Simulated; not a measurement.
**Run report: Ga₁₃N₁₃H₃₀, single-point calculation**

- system: Ga₁₃N₁₃H₃₀ (Ga13N13 zinc blende bond sphere)
- method: RKS RPBE-d4/cc-pVTZ

Some settings of this run were made unusual or wrong on purpose. The geometry comes from this level: r2SCAN-D4/def2-SVP.

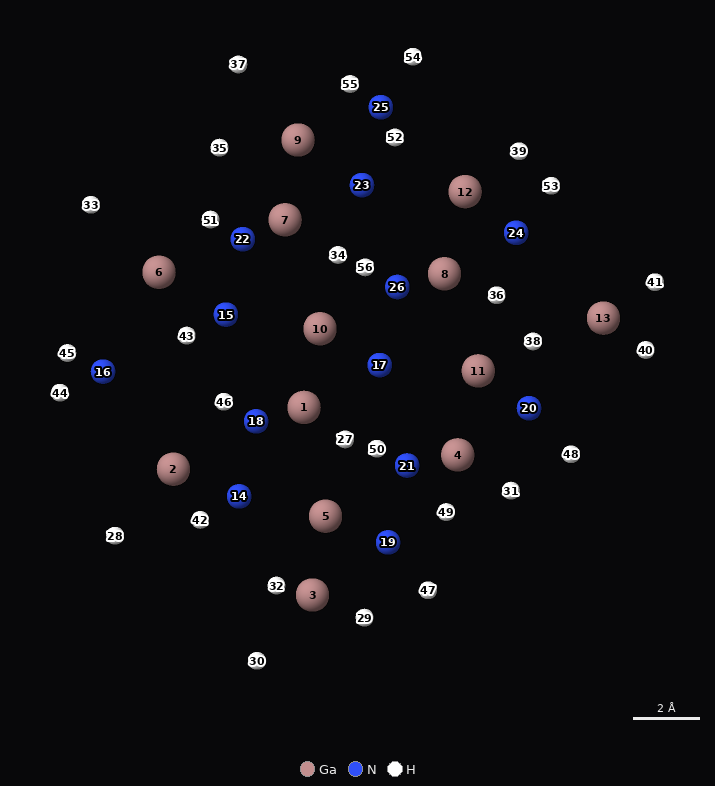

Figure 1. The input geometry (ball-and-stick view, seen at a tilt; atoms are numbered from 1 in the order of the input).

## Input
```yaml
crystal:
  periodic: [false, false, false]
  atoms:
    - {symbol: Ga, position_ang: [-3.281697, -3.277611, -0.955746]}
    - {symbol: Ga, position_ang: [-3.372435, 1.239411, -5.432113]}
    - {symbol: Ga, position_ang: [-7.659233, 1.125334, -1.115687]}
    - {symbol: Ga, position_ang: [-3.276038, 0.961338, 3.281686]}
    - {symbol: Ga, position_ang: [-3.367120, 5.435408, -1.237920]}
    - {symbol: Ga, position_ang: [1.233275, -3.371414, -5.433971]}
    - {symbol: Ga, position_ang: [1.115862, -7.660138, -1.119524]}
    - {symbol: Ga, position_ang: [0.960088, -3.278747, 3.278874]}
    - {symbol: Ga, position_ang: [5.431696, -3.371906, -1.242588]}
    - {symbol: Ga, position_ang: [0.982074, 0.981565, -0.983237]}
    - {symbol: Ga, position_ang: [1.243975, 5.434344, 3.367426]}
    - {symbol: Ga, position_ang: [5.437280, 1.237812, 3.364286]}
    - {symbol: Ga, position_ang: [1.127902, 1.121512, 7.658197]}
    - {symbol: N, position_ang: [-5.193196, -0.934239, -3.165497]}
    - {symbol: N, position_ang: [-0.941569, -5.190695, -3.167253]}
    - {symbol: N, position_ang: [-1.020357, -1.016174, -7.369319]}
    - {symbol: N, position_ang: [-1.090002, -1.089533, 1.091413]}
    - {symbol: N, position_ang: [-1.122355, 3.139772, -3.140109]}
    - {symbol: N, position_ang: [-5.187608, 3.172469, 0.939862]}
    - {symbol: N, position_ang: [-0.930600, 3.170725, 5.190823]}
    - {symbol: N, position_ang: [-1.009604, 7.371064, 1.013306]}
    - {symbol: N, position_ang: [3.137016, -1.123915, -3.142247]}
    - {symbol: N, position_ang: [3.168067, -5.191778, 0.935018]}
    - {symbol: N, position_ang: [3.173719, -0.936856, 5.187745]}
    - {symbol: N, position_ang: [7.370643, -1.016425, 1.007808]}
    - {symbol: N, position_ang: [3.142065, 3.139202, 1.118471]}
    - {symbol: H, position_ang: [-5.088779, -5.082226, 0.519120]}
    - {symbol: H, position_ang: [-4.816636, 2.929771, -7.377481]}
    - {symbol: H, position_ang: [-9.168916, -0.675635, 0.687627]}
    - {symbol: H, position_ang: [-9.008105, 3.006964, -2.995789]}
    - {symbol: H, position_ang: [-5.082486, -0.510510, 5.089405]}
    - {symbol: H, position_ang: [-4.811537, 7.381456, -2.927292]}
    - {symbol: H, position_ang: [2.921746, -4.817345, -7.379682]}
    - {symbol: H, position_ang: [-0.686127, -9.166333, 0.685690]}
    - {symbol: H, position_ang: [2.993584, -9.012493, -3.000952]}
    - {symbol: H, position_ang: [-0.512649, -5.083971, 5.087098]}
    - {symbol: H, position_ang: [7.375289, -4.817149, -2.934121]}
    - {symbol: H, position_ang: [2.936484, 7.378951, 4.810133]}
    - {symbol: H, position_ang: [7.384593, 2.927779, 4.806326]}
    - {symbol: H, position_ang: [-0.674289, -0.680275, 9.168228]}
    - {symbol: H, position_ang: [3.010416, 3.001038, 9.006544]}
    - {symbol: H, position_ang: [-6.376056, -2.056416, -4.218607]}
    - {symbol: H, position_ang: [-2.065339, -6.371802, -4.220647]}
    - {symbol: H, position_ang: [-2.104866, -2.098943, -8.555261]}
    - {symbol: H, position_ang: [0.044473, 0.048023, -8.586974]}
    - {symbol: H, position_ang: [-0.004553, 4.259436, -4.261670]}
    - {symbol: H, position_ang: [-6.367467, 4.228010, 2.062919]}
    - {symbol: H, position_ang: [-2.051613, 4.225706, 6.373137]}
    - {symbol: H, position_ang: [-2.091047, 8.559952, 2.095895]}
    - {symbol: H, position_ang: [0.056224, 8.585844, -0.053188]}
    - {symbol: H, position_ang: [4.256932, -0.006683, -4.264132]}
    - {symbol: H, position_ang: [4.223001, -6.373163, 2.057054]}
    - {symbol: H, position_ang: [4.229041, -2.059706, 6.367991]}
    - {symbol: H, position_ang: [8.559790, -2.098581, 2.089403]}
    - {symbol: H, position_ang: [8.585121, 0.048676, -0.059748]}
    - {symbol: H, position_ang: [4.261905, 4.259176, -0.000745]}
basis:
  gaussian: {orbitals: cc-pVTZ, fitting: {mean_field: def2-universal-jkfit}}
hamiltonian: {xc: {name: RPBE}, dispersion: d4}
```

Hardware: 11 CPU threads, shared host.

Launched with:
```bash
dft run in.yaml --threads 11 --pin off --events-out ev --progress --plain --max-ram 110592MiB --backend cuda --devices 0, --max-vram 75GiB
```

## Log
```
Functional definition: RPBE
  name "RPBE"
  cite "Hammer, Hansen & Nørskov, Phys. Rev. B 59, 7413 (1999) doi:10.1103/PhysRevB.59.7413"
  cite "Perdew, Burke & Ernzerhof, Phys. Rev. Lett. 77, 3865 (1996) doi:10.1103/PhysRevLett.77.3865"
  parameter kappa = 0.804
  parameter beta = 0.06672455060314922
  exchange = rpbe_x(kappa = kappa, mu = beta*pi^2/3)
  correlation = pbe_c(beta = beta)
4999 factors; integrals over basis functions are off by at most 1.5e0 eV
mean field evaluation 1: about -700163.9667 eV, gradient 3.7e2 eV
mean field evaluation 2: about -695466.8157 eV, gradient 5.5e2 eV
mean field evaluation 4: about -699310.9585 eV, gradient 4.5e2 eV
mean field evaluation 8: about -700615.5924 eV, gradient 2.4e1 eV
mean field evaluation 16: about -700624.1665 eV, gradient 5.1e-1 eV
mean field evaluation 32: about -700624.2882 eV, gradient 5.9e-1 eV
mean field evaluation 64: about -700622.0930 eV, gradient 2.3e1 eV
mean field evaluation 96: about -700624.1830 eV, gradient 1.3e0 eV
mean field evaluation 128: about -700623.3420 eV, gradient 1.3e1 eV
mean field evaluation 160: about -700624.1212 eV, gradient 2.2e0 eV
mean field evaluation 192: about -700624.2640 eV, gradient 9.9e-1 eV
mean field evaluation 224: about -700624.2294 eV, gradient 1.0e-1 eV
mean field -700624.29450443 eV, -25747.4679228343 hartree, gradient 2.9e-6 eV, S^2 0.000000; 10 other end points of the search recorded, 0 dependent functions left out
reference -700624.29471089 eV, -25747.4679304216 hartree; 262, 262 occupied and 1107, 1107 virtual orbitals, 4999 factors
Total energy: -700627.80599866 eV, -25747.5969678670 hartree
```

## Outcome

```json
{"quantity": "outcome", "value": "converged"}
{"quantity": "total energy", "value": "−700627.8060 eV"}
{"quantity": "mean-field energy", "value": "−700624.2947 eV"}
{"quantity": "dispersion energy", "value": "−3.5113 eV"}
{"quantity": "SCF solution under orbital rotations", "value": "stable"}
{"quantity": "wall time", "value": "1.9 min (CPU time 5.7 min)"}
{"quantity": "peak memory", "value": "3.1 GiB"}
```

## Diagnosis

This input holds a deliberate fault: the coordinates are scaled as if typed in the wrong unit. The run converged all the same; its numbers are those of the faulty input and shouldn't be used.

Hardware used: one NVIDIA H100 GPU, with 11 threads of AMD EPYC 7R13. The machine was shared, and the program was a development build.
